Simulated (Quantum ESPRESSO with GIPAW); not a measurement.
# ¹⁹F shift of BaLiF₃, calculated and measured

BaLiF₃, cubic, space group Pm3̄m (No. 221). The magnetic shielding tensors come from a GIPAW calculation (PBEsol, Quantum ESPRESSO), with the atoms as given. A straight line, fitted to 13 measured shifts of other solids with a scatter of 7.2 ppm, turns shielding into shift; the zero is CFCl₃. The spectrum is drawn from the tensors for spinning at 40 kHz in 14.1 T, with lines 2.0 ppm wide; couplings between nuclei are left out.

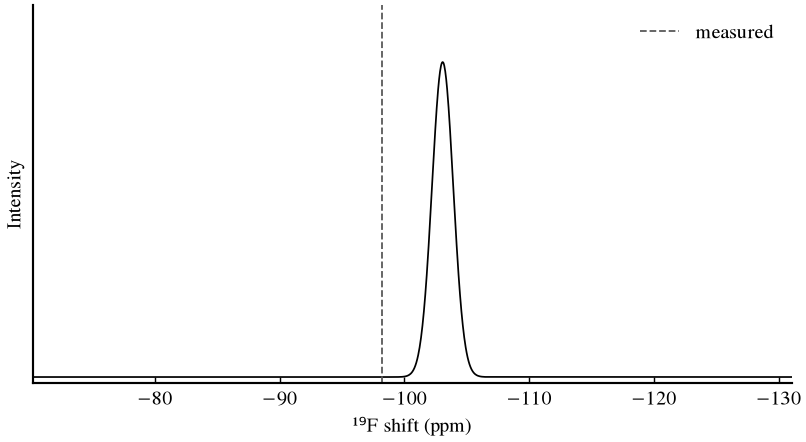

All F atoms are equivalent, each with two Li and four Ba at 1.99 to 2.82 Å.

Spinning sidebands, none over 8 % of the strongest line, lie outside the window. Measured shift (dashed): −98.2 ppm, in “NMR parameters in alkali, alkaline earth and rare earth fluorides from first principle calculations” (2011, arXiv:1105.1645), which quotes earlier work. The calculation misses it by 4.9 ppm.

Wall times in the study that this comes from, which may hold more runs than are used here (PBEsol, BaLiF3, 5 atoms, k-mesh 4×4×4, cutoff 55 Ry), all on 4 MPI ranks of Intel Xeon Platinum 8488C (Sapphire Rapids), shared host:

| program | run | wall time |
| --- | --- | --- |
| Quantum ESPRESSO's pw.x | SCF | 10 s |
| Quantum ESPRESSO's gipaw.x | NMR shieldings | 22 s |

Each time is that of one step. Some steps read the files of earlier runs, which need not all be listed here.

[This study's Quantum ESPRESSO runs used a patched development version (8.0dev).]
